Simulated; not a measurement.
**The valence band of AuCu as photoemission sees it**

Wanted: projected DOS of AuCu, weighted into photoemission and X-ray emission spectra, at several levels of theory.

Main program and level: unnamed code; DFT, r2SCAN, plane-wave PAW, default files, scalar-relativistic, in the first sound run; inputs show where later runs differ.

The database entry behind the starting cell is an old determination (1936), so it need not match the best structure at ambient conditions.

### Step 1. Set-up

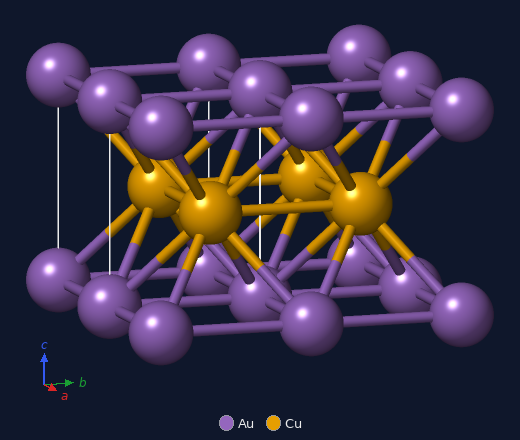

The starting structure, seen slightly off an axis (gold purple, copper orange). 2×2×1 cells are drawn. Some periodic images of atoms are drawn too.

Coordinates:

```cif
data_structure
_symmetry_space_group_name_H-M 'P 1'
_symmetry_Int_Tables_number 1
_cell_length_a 2.8107
_cell_length_b 2.8107
_cell_length_c 3.6850
_cell_angle_alpha 90.000
_cell_angle_beta 90.000
_cell_angle_gamma 90.000
_cell_volume 29.11
loop_
_atom_site_label
_atom_site_type_symbol
_atom_site_fract_x
_atom_site_fract_y
_atom_site_fract_z
_atom_site_occupancy
Au1 Au 0.00000 0.00000 0.00000 1
Cu2 Cu 0.50000 0.50000 0.50000 1
```

### Step 2. Self-consistent run, DOS and bands

First the ground state, then the DOS by atom and shell, which the cross sections turn into spectra. The DOS is taken on a denser mesh than the density.

input.yaml reads:

```yaml
crystal:
  lattice:
    - [2.8107494552, 0.0, 0.0]
    - [0.0, 2.8107494552, 0.0]
    - [0.0, 0.0, 3.685]
  atoms:
    - { symbol: Au, position: [0.0, 0.0, 0.0] }
    - { symbol: Cu, position: [0.5, 0.5, 0.5] }
kpoints:
  mp_grid: { grid: [14, 14, 10] }
  band_path:
    path:
      - [[0.0, 0.0, 0.0], [0.0, 0.5, 0.0], [0.5, 0.5, 0.0], [0.0, 0.0, 0.0], [0.0, 0.0, 0.5], [0.0, 0.5, 0.5], [0.5, 0.5, 0.5], [0.0, 0.0, 0.5]]
      - [[0.0, 0.5, 0.0], [0.0, 0.5, 0.5]]
      - [[0.5, 0.5, 0.0], [0.5, 0.5, 0.5]]
    npoints: 10
scf:
  occupations: { method: fermi_dirac, width: 0.05 }
  n_extra_bands: 8
hamiltonian:
  xc: r2scan
  pseudopotentials: { kind: paw }
output:
  forces: true
  stress: true
  dos:
    projected: true
    de: 0.05
    e_range: [-28, 12]
    nscf_kmesh: { grid: [24, 24, 18] }
  fatbands: true
```

Command:

```console
$ dft run input.yaml --threads 2 --pin off --max-ram 4096MiB --backend cpu --events-out ev --progress --plain --runs-dir out
```

Numbers of over 12 decimals in the logs are rounded to 6 here.

What it wrote:

```text
scf.n_extra_bands = 8 over 19 filled bands (N_el = 38.0): the run solves 27 bands
Engine: dft, aarch64-unknown-linux-gnu
Pseudopotentials: kind: paw
Pseudopotential: Au, paw, valence charge 19, recommended cutoff 500 eV (meta_gga), Au.paw
Pseudopotential: Cu, paw, valence charge 19, recommended cutoff 500 eV (meta_gga), Cu.paw
Functional definition: r2SCAN
  parameter k0 = 0.174
  parameter k1 = 0.065
  parameter a1 = 4.9479
  exchange = r2scan_x(k0 = k0, k1 = k1, a1 = a1)
  correlation = r2scan_c
Crystal: 2 atoms, lattice volume = 29.113 Å³
Basis set: ecut = 500 eV, 741 PW (Γ), exchange–correlation on 96×96×108 points (64 copies of the dense FFT grid, shifted against one another)
Bands: 27, of which v1, the nominal top of the filled ones, is band 19 counted from 1 (18 counted from 0)
Symmetry: 16 space group operations
Space group: P4/mmm (ITA 123), of the structure as read, at distance tolerance 3.1e-5 Å
k-points: 216 of 1960
Non-local potential: Au, projectors of the file, l = 0: 3, l = 1: 2, l = 2: 2, l = 3: 1
Non-local potential: Cu, projectors of the file, l = 0: 3, l = 1: 2, l = 2: 3, l = 3: 1
PAW form: soft (Blöchl's): semilocal exchange-correlation on the pseudo side does not see the compensation charge
PAW frozen core: Au, regenerated for the run's functional (the file was generated under x = pbe(κ = 0.804, μ = 0.219515), c = pbe(β = 0.066725))
PAW frozen core: Cu, regenerated for the run's functional (the file was generated under x = pbe(κ = 0.804, μ = 0.219515), c = pbe(β = 0.066725))
PAW one-centre angular grid: Au, 590 points (default); XC on 160 Gauss nodes
PAW one-centre angular grid: Cu, 590 points (default); XC on 160 Gauss nodes
Initial density: superposition of atomic densities (neutral atoms: chi_scale 0, normalization atom), corrected by the library's trained network
Initial wavefunctions: pseudopotential atomic-orbital guess
Functional: x = r2scan, c = r2scan; τ floored in thin density (d = 2e-4 eV/Å³)
SCF iter   1: F=—  HF=-19794.878767 eV  |F-HF|=—  |Δ(HF+E_count)|=         —  Δρ=3.05e-2  dr2=1.62e-1  dr2_τ=6.98e-3  ethr=1.77e-3  ⟨swp⟩=5.3  Hψ=23684  notcnv=0  defer=58
preconditioner: auto → Kerker (q_TF=auto, 2.852 Å⁻¹)  [metal: Δε(μ)=0.008 eV  Ē_g=16.052 eV  σ=0.050 eV  W_gap=0.04  n_scr=14 (ndim 8)  ℏωp=32.3 eV  f_vac=0.000  D(μ)=0.58/eV (n_scr^D=2)]
SCF iter   2: F=—  HF=-19794.866322 eV  |F-HF|=—  |Δ(HF+E_count)|=   1.24e-2  Δρ=1.40e-2  dr2=4.28e-2  dr2_τ=2.03e-3  ethr=4.27e-4  ⟨swp⟩=2.0  Hψ=10039  notcnv=0  defer=454
SCF iter   3: F=—  HF=-19794.855322 eV  |F-HF|=—  |Δ(HF+E_count)|=   1.10e-2  Δρ=9.65e-3  dr2=1.75e-2  dr2_τ=6.49e-4  ethr=1.13e-4  ⟨swp⟩=2.2  Hψ=9439  notcnv=0  defer=454
SCF iter   4: F=—  HF=-19794.853154 eV  |F-HF|=—  |Δ(HF+E_count)|=   2.17e-3  Δρ=3.53e-3  dr2=2.66e-3  dr2_τ=6.42e-5  ethr=4.60e-5  ⟨swp⟩=1.2  Hψ=7625  notcnv=0  defer=454
SCF iter   5: F=—  HF=-19794.852976 eV  |F-HF|=—  |Δ(HF+E_count)|=   1.78e-4  Δρ=9.16e-4  dr2=2.29e-4  dr2_τ=5.21e-6  ethr=6.99e-6  ⟨swp⟩=2.1  Hψ=6656  notcnv=0  defer=454
SCF iter   6: F=—  HF=-19794.853105 eV  |F-HF|=—  |Δ(HF+E_count)|=   1.29e-4  Δρ=2.71e-4  dr2=2.16e-5  dr2_τ=1.49e-6  ethr=6.03e-7  ⟨swp⟩=2.0  Hψ=7644  notcnv=0  defer=454
SCF iter   7: F=—  HF=-19794.853112 eV  |F-HF|=—  |Δ(HF+E_count)|=   7.48e-6  Δρ=1.18e-4  dr2=3.52e-6  dr2_τ=8.10e-8  ethr=5.68e-8  ⟨swp⟩=2.3  Hψ=7840  notcnv=0  defer=454
SCF iter   8: F=—  HF=-19794.853115 eV  |F-HF|=—  |Δ(HF+E_count)|=   3.07e-6  Δρ=2.49e-5  dr2=2.44e-7  dr2_τ=7.55e-9  ethr=9.26e-9  ⟨swp⟩=2.0  Hψ=7686  notcnv=0  defer=454
SCF iter   9: F=-19794.853115 eV  HF=-19794.853115 eV  |F-HF|=4.19e-9  |Δ(HF+E_count)|=   1.31e-7  Δρ=6.77e-6  dr2=1.91e-8  dr2_τ=6.03e-10  ethr=2.63e-10  ⟨swp⟩=8.4  Hψ=27213  notcnv=0
SCF 1 converged in 9 iterations: F = -19794.853115 eV  dr2 = 1.91e-8
  greatest PAW one-centre occupation: 1.003 electrons in one spin orbital (limit 2), on the Au atom at site 0 (counted from 0), in its partial waves of l = 0
NSCF: frozen V_eff on 93 k-points
NSCF: frozen V_eff on 910 k-points
SCF converged after 9 iterations
Free energy (F): -19794.853115 eV
Harris-Foulkes:  -19794.853115 eV  (|F-HF|=4.19e-9)
Internal energy: -19794.848246 eV  (E = F + TS)
E sigma→0 (E₀):  -19794.850680 eV
Entropy (-TS):   -0.004870 eV (-2.435 meV/atom)
Fermi energy:    18.867667 eV
--- Per-component energies (eV) ---
  E_band       = -603.121294
  E_kinetic    = 904.961753
  E_local      = -5914.681472  (includes V_loc(G=0)·N_el)
  E_nonlocal   = 476.385250
  E_hartree    = 2603.678690
  E_xc         = -301.553388
  E_vxc        = -430.789530  (∫ρ·V_xc dr)
  E_paw        = -11414.337865  (= ΣΔE_a)
  E_vpaw       = -876.127247  (= ΣTr[D̂ρ^β])
  E_aug_tail   = 0.000908  (compensation charges beyond the density's cutoff)
  E_vtau       = 29.771321  (kinetic-family band-sum trace: ∫τ·v_τ [+ j·A + Jᵃ·Aᵃ] dr)
  E_ewald      = -6148.824689
  E_core_change = -0.477432  (= ΣΔE_core)
  E_smearing   = -0.004870  (= −TS)
  E_closure    = 0.000000  (closes the sum)
  Σ components = -19794.853115   (vs F -19794.853115, Δ=0.00e0)
--- Forces (eV/Å), atoms counted from 1 ---
  atom   1  Au     0.00000000     0.00000000     0.00000000
  atom   2  Cu     0.00000000    -0.00000000    -0.00000000
  max |Σ_I F_I| component: 1.09e-28 eV/Å
--- Stress (GPa, compression-positive) ---
        0.609524      -0.000000      -0.000000
       -0.000000       0.609524      -0.000000
       -0.000000      -0.000000      -1.447216
  P = ⅓ Tr σ = -0.0761 GPa (-0.761 kbar)
--- Band table (eV; the first three rows and the last of 216) ---
  k-point 0: bands = [... 15 lower, 16.5464, 17.0192, 17.2608, 17.2608, 21.0536, 27.2641, 29.3294, 29.3294, ... 4 higher]
  k-point 1: bands = [... 15 lower, 16.5118, 16.9974, 17.1837, 17.1837, 20.2617, 28.2466, 29.5729, 29.5729, ... 4 higher]
  k-point 2: bands = [... 15 lower, 16.4065, 16.9374, 16.9811, 16.9811, 18.6851, 30.2732, 30.2732, 30.3901, ... 4 higher]
  k-point 215: bands = [... 15 lower, 16.5633, 17.0370, 17.0836, 24.5371, 24.5371, 24.6089, 25.2869, 25.9927, ... 4 higher]
```

Elapsed: 30 s, on 2 threads of Arm Neoverse V2, shared host; peak memory 0.68 GiB.

Reading the cycles: dr2 is the Hartree energy of the density residual (eV), the measure of convergence; HF is the Harris–Foulkes estimate of the energy, which meets the free energy F at convergence.

This step gave:

- free energy: -19794.8531 eV
- energy at zero smearing: -19794.8507 eV
- smearing term TS: 0.004870 eV
- Fermi energy: 18.87 eV
- symmetry operations: 16
- pressure: -0.07606 GPa
- zero of energy: Fermi level
- share of occupied states in no projected shell: 0.0147 of the occupied states in the window
- DOS at the Fermi level: 0.5665 states/eV/cell

The electronic bands at the labelled points (eV, zero at the Fermi level; # counts the bands kept):

| point | #8 | #9 | #10 | #11 | #12 | #13 | #14 |
| --- | --- | --- | --- | --- | --- | --- | --- |
| Γ | -2.31 | -1.84 | -1.59 | -1.59 | 2.20 | 8.41 | 10.47 |
| X | -3.11 | -2.54 | -2.31 | -0.94 | -0.21 | 9.78 | 9.86 |
| M | -1.77 | -1.50 | -1.50 | 0.71 | 0.71 | 5.32 | 7.25 |
| Γ | -2.31 | -1.84 | -1.59 | -1.59 | 2.20 | 8.41 | 10.47 |
| Z | -2.99 | -2.49 | -2.44 | -2.44 | -2.11 | 14.81 | 15.14 |
| R | -1.87 | -1.72 | -1.69 | -1.03 | -1.00 | 2.73 | 4.64 |
| A | -2.29 | -1.82 | -1.77 | 5.68 | 5.68 | 5.75 | 6.43 |
| Z | -2.99 | -2.49 | -2.44 | -2.44 | -2.11 | 14.81 | 15.14 |
| jump to X | -3.11 | -2.54 | -2.31 | -0.94 | -0.21 | 9.78 | 9.86 |
| R | -1.87 | -1.72 | -1.69 | -1.03 | -1.00 | 2.73 | 4.64 |
| jump to M | -1.77 | -1.50 | -1.50 | 0.71 | 0.71 | 5.32 | 7.25 |
| A | -2.29 | -1.82 | -1.77 | 5.68 | 5.68 | 5.75 | 6.43 |

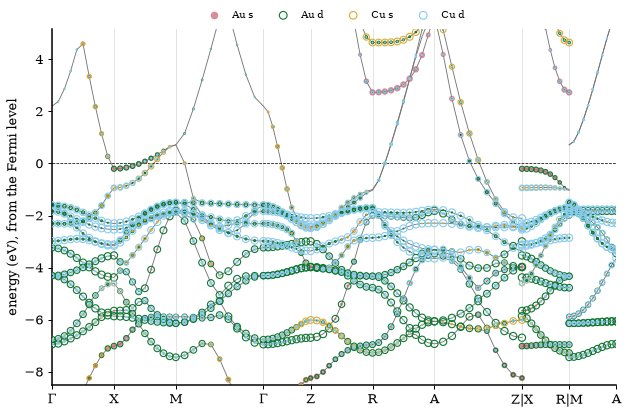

Electronic bands along the path; dots are coloured as in the legend, and their area grows with the weight.

The DOS has structure finer than the step of the table below, so its rows give means over 1 eV, whole bins alone (the curve runs from -11.6 to 11.9 eV). Peaks (eV: height): total -4.3: 4.98, -2.9: 6.60, -2.4: 8.24, -1.9: 9.08; Cu 3d -2.9: 5.70, -2.4: 7.34, -1.9: 7.09; Au 5d -6.6: 2.35, -5.9: 3.34, -4.3: 3.80, -1.9: 1.85; Au 6s -7.0: 0.311, -5.9: 0.244, -4.2: 0.158, 0.1: 0.151; Cu 4s -6.6: 0.286, -6.2: 0.271, -1.0: 0.143, 4.8: 0.171.

* holds the states left over by the projection beside any projected weight of its own, shared among the starred shells. Table of DOS by E, zero at the Fermi level; means over each step; values in states/eV/cell:

| E (eV) | total | Cu 3d | Au 5d | Au 6s | Cu 4s | Au 6p* | Cu 4p* |
| --- | --- | --- | --- | --- | --- | --- | --- |
| -11 | 0 | 0 | 0 | 0 | 0 | 0 | 0 |
| -10 | 0.0448 | 7.7e-5 | 3.7e-4 | 0.0247 | 0.0194 | 1.5e-4 | 8.2e-5 |
| -9 | 0.180 | 0.00102 | 0.00665 | 0.101 | 0.0704 | 0.00111 | 4.6e-4 |
| -8 | 0.360 | 0.00790 | 0.0570 | 0.190 | 0.101 | 0.00249 | 0.00120 |
| -7 | 1.76 | 0.116 | 1.18 | 0.245 | 0.209 | 0.00646 | 0.00403 |
| -6 | 3.02 | 0.318 | 2.43 | 0.119 | 0.125 | 0.0151 | 0.0126 |
| -5 | 2.91 | 0.428 | 2.29 | 0.112 | 0.0411 | 0.0206 | 0.0186 |
| -4 | 2.79 | 0.583 | 2.01 | 0.109 | 0.0608 | 0.0185 | 0.0161 |
| -3 | 3.88 | 3.07 | 0.581 | 0.0446 | 0.107 | 0.0418 | 0.0384 |
| -2 | 6.12 | 4.95 | 1.03 | 0.0483 | 0.0557 | 0.0175 | 0.0164 |
| -1 | 0.667 | 0.292 | 0.107 | 0.0929 | 0.111 | 0.0325 | 0.0319 |
| 0 | 0.536 | 0.0934 | 0.0873 | 0.128 | 0.0988 | 0.0643 | 0.0639 |
| 1 | 0.524 | 0.0492 | 0.0602 | 0.123 | 0.100 | 0.0960 | 0.0958 |
| 2 | 0.459 | 0.0256 | 0.0335 | 0.0874 | 0.0896 | 0.112 | 0.112 |
| 3 | 0.430 | 0.0170 | 0.0223 | 0.0900 | 0.0714 | 0.115 | 0.115 |
| 4 | 0.521 | 0.0159 | 0.0232 | 0.119 | 0.115 | 0.124 | 0.124 |
| 5 | 0.545 | 0.00881 | 0.0199 | 0.0766 | 0.147 | 0.147 | 0.147 |
| 6 | 0.639 | 0.00664 | 0.0152 | 0.0884 | 0.146 | 0.192 | 0.192 |
| 7 | 0.610 | 0.00407 | 0.00982 | 0.0570 | 0.106 | 0.217 | 0.217 |
| 8 | 0.658 | 0.00269 | 0.00734 | 0.0451 | 0.0726 | 0.265 | 0.265 |
| 9 | 0.735 | 0.00199 | 0.00518 | 0.0353 | 0.0464 | 0.323 | 0.323 |
| 10 | 0.845 | 0.00155 | 0.00362 | 0.0191 | 0.0274 | 0.397 | 0.397 |
| 11 | 0.856 | 1.0e-3 | 0.00252 | 0.00982 | 0.0137 | 0.414 | 0.414 |

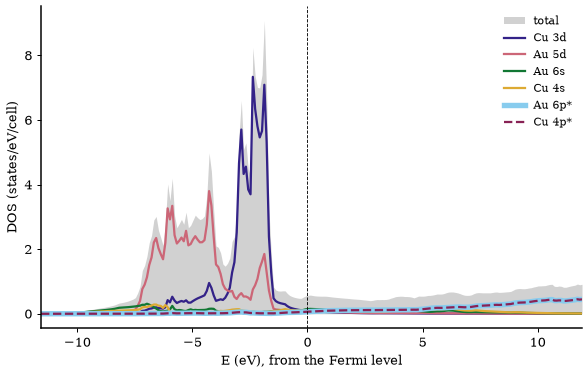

DOS, plotted against E.

Sums over each group's atoms; a table of it gives point samples, which can step over narrow peaks. The DOS of the group by E, zero at the Fermi level; values in states/eV:

| E (eV) | Cu2: Cu 3d | Au1: Au 5d | Au1: Au 6s | Cu2: Cu 4s |
| --- | --- | --- | --- | --- |
| -10.0 | 5.2e-5 | 2.3e-4 | 0.0209 | 0.0167 |
| -7.5 | 0.0207 | 0.144 | 0.227 | 0.116 |
| -5.0 | 0.390 | 2.27 | 0.120 | 0.0470 |
| -2.5 | 4.16 | 0.511 | 0.0221 | 0.0477 |
| 0.0 | 0.0899 | 0.101 | 0.141 | 0.0982 |
| 2.5 | 0.0179 | 0.0247 | 0.0726 | 0.0793 |
| 5.0 | 0.00857 | 0.0214 | 0.0728 | 0.160 |
| 7.5 | 0.00332 | 0.00891 | 0.0512 | 0.0956 |
| 10.0 | 0.00160 | 0.00362 | 0.0191 | 0.0278 |

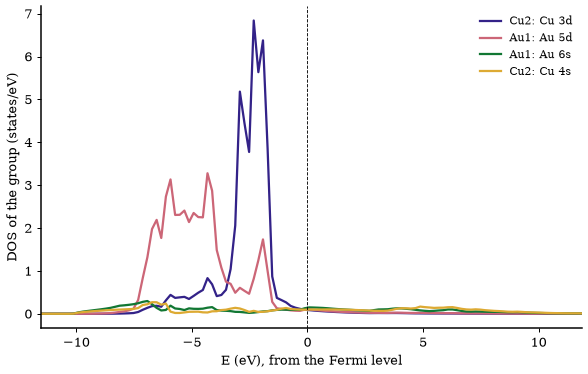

DOS of the group against E.

This run's widths, added to any smearing of the DOS itself: Gaussian 0.45 eV, Lorentzian 0.1 eV plus 0.05 an eV of depth. The intensity by binding energy, zero at the Fermi level; values in % of the maximum within 13 eV:

| binding energy (eV) | 21.2 eV | 60 eV | 1486.7 eV | 8047.8 eV |
| --- | --- | --- | --- | --- |
| -1 | 1.03 | 0.828 | 1.04 | 0.847 |
| 0 | 4.21 | 3.23 | 4.50 | 4.61 |
| 1 | 12.1 | 11.1 | 13.0 | 10.1 |
| 2 | 95.2 | 97.7 | 98.8 | 53.1 |
| 3 | 58.8 | 61.0 | 61.4 | 33.0 |
| 4 | 81.7 | 48.3 | 77.6 | 80.8 |
| 5 | 90.5 | 50.5 | 85.2 | 92.0 |
| 6 | 92.1 | 50.1 | 86.8 | 95.7 |
| 7 | 44.5 | 23.9 | 42.9 | 49.7 |
| 8 | 7.58 | 4.13 | 8.02 | 10.9 |
| 9 | 2.59 | 1.44 | 2.99 | 4.48 |
| 10 | 1.28 | 0.737 | 1.40 | 1.91 |
| 11 | 0.790 | 0.466 | 0.789 | 0.908 |

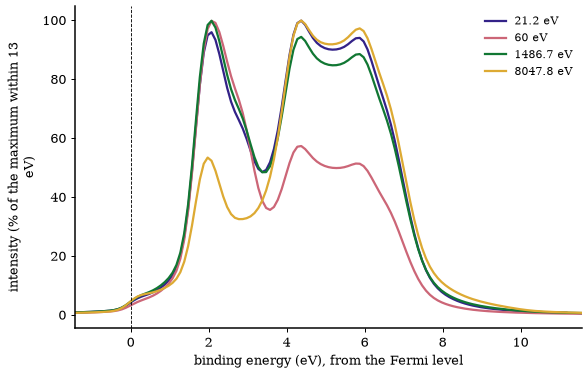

Intensity, plotted against binding energy.

Maxima picked by a test of local sharpness, so broad peaks and shoulders can be missing; peaks within 0.45 eV of a curve's cut are left out. Valence peaks, by row:

| photon energy (eV) | binding energy (eV) | height (% of the maximum within 13 eV) | main shell | its share (%) |
| --- | --- | --- | --- | --- |
| 21.2 | 5.85 | 94.14 | Au 5d | 95.87 |
| 21.2 | 4.35 | 100 | Au 5d | 93 |
| 21.2 | 2.05 | 96.22 | Cu 3d | 53.58 |
| 60 | 5.8 | 51.43 | Au 5d | 89.07 |
| 60 | 4.35 | 57.45 | Au 5d | 82.31 |
| 60 | 2.1 | 100 | Cu 3d | 77.94 |
| 1487 | 5.85 | 88.62 | Au 5d | 94.23 |
| 1487 | 4.35 | 94.49 | Au 5d | 91.07 |
| 1487 | 2.05 | 100 | Cu 3d | 58.31 |
| 8048 | 5.85 | 97.28 | Au 5d | 96.65 |
| 8048 | 4.35 | 100 | Au 5d | 96.89 |
| 8048 | 2 | 53.5 | Au 5d | 87.93 |

Shapes are the site's partial DOS without matrix elements, which overweights lines from ligand s bands. Intensity against emission energy less the core level's binding energy, zero at the Fermi level; read off at these points; values in % of the unpolarised maximum:

| emission energy less the core level's binding energy (eV) | Au L-beta5 | Cu L-alpha |
| --- | --- | --- |
| -11.0 | 23.4 | 0.461 |
| -10.0 | 31.5 | 0.629 |
| -9.0 | 43.5 | 0.945 |
| -8.0 | 59.9 | 1.73 |
| -7.0 | 78.8 | 4.27 |
| -6.0 | 94.3 | 8.78 |
| -5.0 | 100.0 | 13.3 |
| -4.0 | 94.2 | 22.1 |
| -3.0 | 80.8 | 68.5 |
| -2.3 | 69.8 | 99.6 |
| -2.0 | 65.1 | 93.6 |
| -1.0 | 49.8 | 21.6 |
| 0.0 | 36.8 | 6.19 |
| 1.0 | 27.1 | 2.45 |

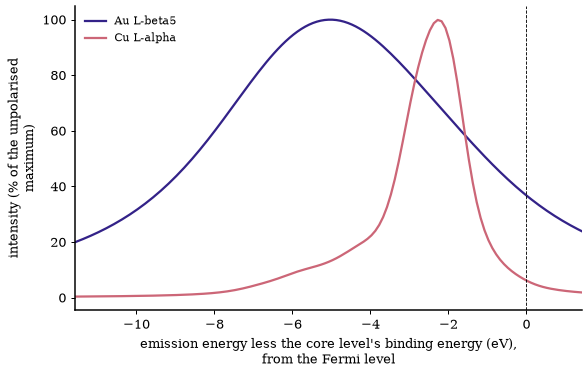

Intensity, plotted against emission energy less the core level's binding energy.

Sums over each group's atoms; left-over states aren't shared out by site. Site centres, by row:

| group | element | shell | occupied states | centre of occupied part (eV) | centre up to the window's top (eV) |
| --- | --- | --- | --- | --- | --- |
| Au1 | Au | 6s | 1.141 | -5.625 | -1.539 |
| Au1 | Au | 5d | 9.73 | -4.806 | -4.611 |
| Cu2 | Cu | 4s | 0.9493 | -5.108 | -0.02903 |
| Cu2 | Cu | 3d | 9.814 | -2.714 | -2.626 |

Shapes are the site's partial DOS without matrix elements, which overweights lines from ligand s bands. Emission peaks, by row:

| line | energy (eV) | height (%) |
| --- | --- | --- |
| Au L-beta5 | -5.05 | 100 |
| Cu L-alpha | -2.25 | 100 |

The spectra weight each projected shell by its atomic cross section (Dirac–Hartree–Slater) and angular factor, for unpolarised light with the analyser at 60° from the beam. Broadening, on top of any smearing of the DOS itself: a Gaussian of 0.45 eV and a Lorentzian of 0.1 eV plus 0.05 times the binding energy (full widths), Fermi edge at 77 K. Curves are cut 10 eV under the photon energy, above any shell that the free atom's threshold puts out of reach, or at the lower edge of the window: 11.2 eV at 21.2 eV, 11.6 eV at 60 eV, 11.6 eV at 1486.7 eV and 11.6 eV at 8047.8 eV. A star in tables and legends marks shells that hold the states left over by the projection (1.5 % of the filled ones), a stand-in for orbitals that the files don't project on. Dipole terms alone, which is rough above 3 keV; no background, satellites or final-state effects.

How the area divides among the shells (%):

| shell | 21.2 eV | 60 eV | 1486.7 eV | 8047.8 eV |
| --- | --- | --- | --- | --- |
| Au 6s | 0.3 | 0.1 | 1.0 | 4.2 |
| Au 5d | 78.7 | 56.2 | 74.1 | 91.5 |
| Cu 4s | 0.1 | 0.1 | 0.9 | 1.8 |
| Cu 3d | 20.8 | 43.6 | 23.9 | 2.3 |

Cross sections used, in Mb an electron:

| shell | 21.2 eV | 60 eV | 1486.7 eV | 8047.8 eV |
| --- | --- | --- | --- | --- |
| Au 6s | 0.081 | 0.010 | 2.8e-4 | 1.5e-5 |
| Au 5d | 3.0 | 1.3 | 0.0024 | 3.9e-5 |
| Cu 4s | 0.027 | 0.028 | 2.8e-4 | 7.6e-6 |
| Cu 3d | 0.80 | 1.0 | 8.0e-4 | 1.0e-6 |

At the Fermi level the DOS is 0.57 states/eV a cell, and on the broadened curves Au 6s holds 26 % of the total there.

(Continued in part 2 of 4.)

[Logs are printed without paths, hosts, clocks, repeated set-up lines and the standing remarks that a program may print on its own settings, such as how far it seeks lower states.]

[Hosts, paths, dates, database ids (printed as entryN), source tags and the programs' standing remarks are cut or masked in the printed files.]

[Maps of the electrostatic potential energy from the program leave out the sawtooth potential of an applied field or a dipole correction, so their vacuum need not be flat; work functions include it.]

[Peak lists hold at most the 14 tallest peaks of each spectrum; further lines can be left out.]
